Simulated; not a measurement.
Run report: AlCl3, geometry relaxation

- system: AlCl3
- method: RKS PBE0-D4/def2-TZVP

Figures and captions count atoms from 1; the log counts them from 0 in places.

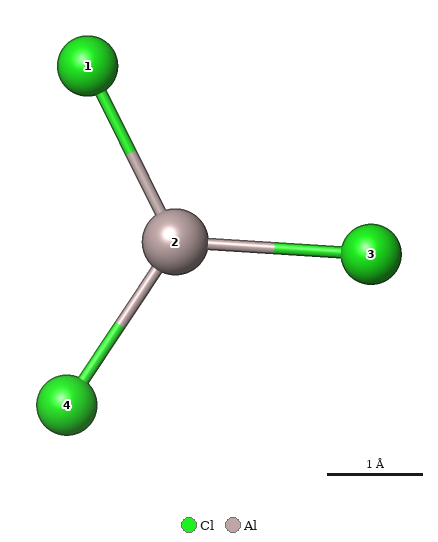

Fig. 1: The structure as given in the input (ball-and-stick view, seen on its broad side; atoms are numbered from 1 in the order of the input). Sticks mark near contacts. Bond lengths as drawn: Al–Cl 2.07 Å.

## The input
```yaml
crystal:
  periodic: [false, false, false]
  atoms:
    - {symbol: Cl, position_ang: [0.451594, 0.001503, -0.171879]}
    - {symbol: Al, position_ang: [0.023110, 0.005529, 1.852551]}
    - {symbol: Cl, position_ang: [-1.645271, -0.992500, 2.559384]}
    - {symbol: Cl, position_ang: [1.265532, 1.008586, 3.167626]}
basis:
  gaussian: {orbitals: def2-TZVP}
hamiltonian: {xc: pbe0, dispersion: d4}
relax: {f_tol: 0.005, max_steps: 200}
```

Run on 4 threads of Arm Neoverse V1, 23 GiB of memory available, shared host.

Launched with:
```bash
dft run in.yaml --threads 4 --pin off --events-out ev --progress --plain --max-ram 9574MiB
```

## Log
```
Functional definition: PBE0
  name "PBE0"
  cite "Adamo & Barone, J. Chem. Phys. 110, 6158 (1999) doi:10.1063/1.478522"
  cite "Perdew, Burke & Ernzerhof, Phys. Rev. Lett. 77, 3865 (1996) doi:10.1103/PhysRevLett.77.3865"
  parent pbe
  parameter a = 0.25
  parameter kappa = 0.804
  parameter beta = 0.06672455060314922
  exchange = (1 - a)*pbe_x(kappa = kappa, mu = beta*pi^2/3) + a*exact_x
  correlation = pbe_c(beta = beta)
1083 factors; their error is unknown
mean field evaluation 1: about -44155.5935 eV, gradient 2.0e1 eV
mean field evaluation 2: about -44155.7339 eV, gradient 2.1e1 eV
mean field evaluation 4: about -44156.5498 eV, gradient 8.6e-1 eV
mean field evaluation 8: about -44156.6768 eV, gradient 6.3e-3 eV
mean field -44156.67677838 eV, -1622.7279411351 hartree, gradient 2.5e-5 eV, S^2 0.000000; 0 other end points of the search recorded, 0 dependent functions left out
the calculation of the forces begins
reference -44156.67680618 eV, -1622.7279421566 hartree; 32, 32 occupied and 116, 116 virtual orbitals, 1083 factors
relax step   1: F+E_penalty+E_count = -44156.79826106 eV  Δ(F+E_penalty+E_count) = +0.000e0 eV  max|allowed force component| = 1.261e-2 eV/Å  Δτ_max = 0.0000 Å  (22 SCF iters, accepted)
these checks for a lower state are left out or cut short: starts, cluster_reference, orbital_swaps, neighbouring_geometries, increment
1083 factors; their error is unknown
mean field evaluation 16: about -44156.6768 eV, gradient 1.2e-5 eV
mean field -44156.67678464 eV, -1622.7279413651 hartree, gradient 2.9e-5 eV, S^2 0.000000; 0 other end points of the search recorded, 0 dependent functions left out
the calculation of the forces begins
reference -44156.67681244 eV, -1622.7279423866 hartree; 32, 32 occupied and 116, 116 virtual orbitals, 1083 factors
relax step   2: F+E_penalty+E_count = -44156.79826820 eV  Δ(F+E_penalty+E_count) = -7.140e-6 eV  max|allowed force component| = 2.253e-3 eV/Å  Δτ_max = 0.0011 Å  (18 SCF iters, accepted)
1083 factors; their error is unknown
mean field -44156.67678464 eV, -1622.7279413651 hartree, gradient 2.9e-5 eV, S^2 0.000000; 1 other end points of the search recorded, 0 dependent functions left out
the calculation of the forces begins
reference -44156.67681244 eV, -1622.7279423866 hartree; 32, 32 occupied and 116, 116 virtual orbitals, 1083 factors
Total energy: -44156.79829599 eV, -1622.7324068248 hartree
Atom 0 at     0.450894     0.001005    -0.172294 Å, force    -0.000306     0.000015     0.001422 eV/Å
Atom 1 at     0.023693     0.005774     1.852030 Å, force     0.001474     0.000605    -0.002253 eV/Å
Atom 2 at    -1.644725    -0.992132     2.559297 Å, force    -0.001068    -0.000595     0.000656 eV/Å
Atom 3 at     1.265103     1.008470     3.168650 Å, force    -0.000100    -0.000026     0.000176 eV/Å
Dipole moment:    -0.000117    -0.000032     0.000230 e Å
```

## Trajectory as extended XYZ (Å, eV, eV/Å), 2 frames, from step=1 to step=2
```
4
Properties=species:S:1:pos:R:3:forces:R:3 step=1 energy=-44156.79826
Cl    0.4516    0.0015   -0.1719   -0.0034  -0.0012   0.0064
Al    0.0231    0.0055    1.8526    0.0046   0.0009  -0.0126
Cl   -1.6453   -0.9925    2.5594   -0.0017  -0.0008   0.0014
Cl    1.2655    1.0086    3.1676    0.0005   0.0011   0.0048
4
Properties=species:S:1:pos:R:3:forces:R:3 step=2 energy=-44156.79827
Cl    0.4509    0.0010   -0.1723   -0.0003   0.0000   0.0014
Al    0.0237    0.0058    1.8520    0.0015   0.0006  -0.0023
Cl   -1.6447   -0.9921    2.5593   -0.0011  -0.0006   0.0007
Cl    1.2651    1.0085    3.1686   -0.0001   0.0000   0.0002
```

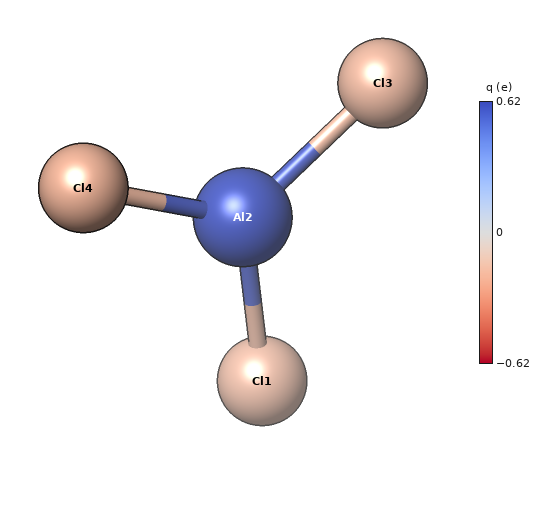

Fig. 2: Mulliken charges, as the colour of each atom (ball-and-stick view, seen at a tilt; atoms are numbered from 1 in the order of the input; Mulliken charges depend strongly on the basis). By element: Cl −0.20 and Al +0.59 e.

## Summary

```csv
quantity,value
outcome,converged
total energy,−44156.7983 eV
mean-field energy,−44156.6768 eV
dispersion energy,−0.1215 eV
SCF solution under orbital rotations,stable
largest force (length of the vector) at the end,0.003 eV/Å
dipole moment,0.00 D
wall time,4.3 s (CPU time 16 s)
peak memory,0.47 GiB
```
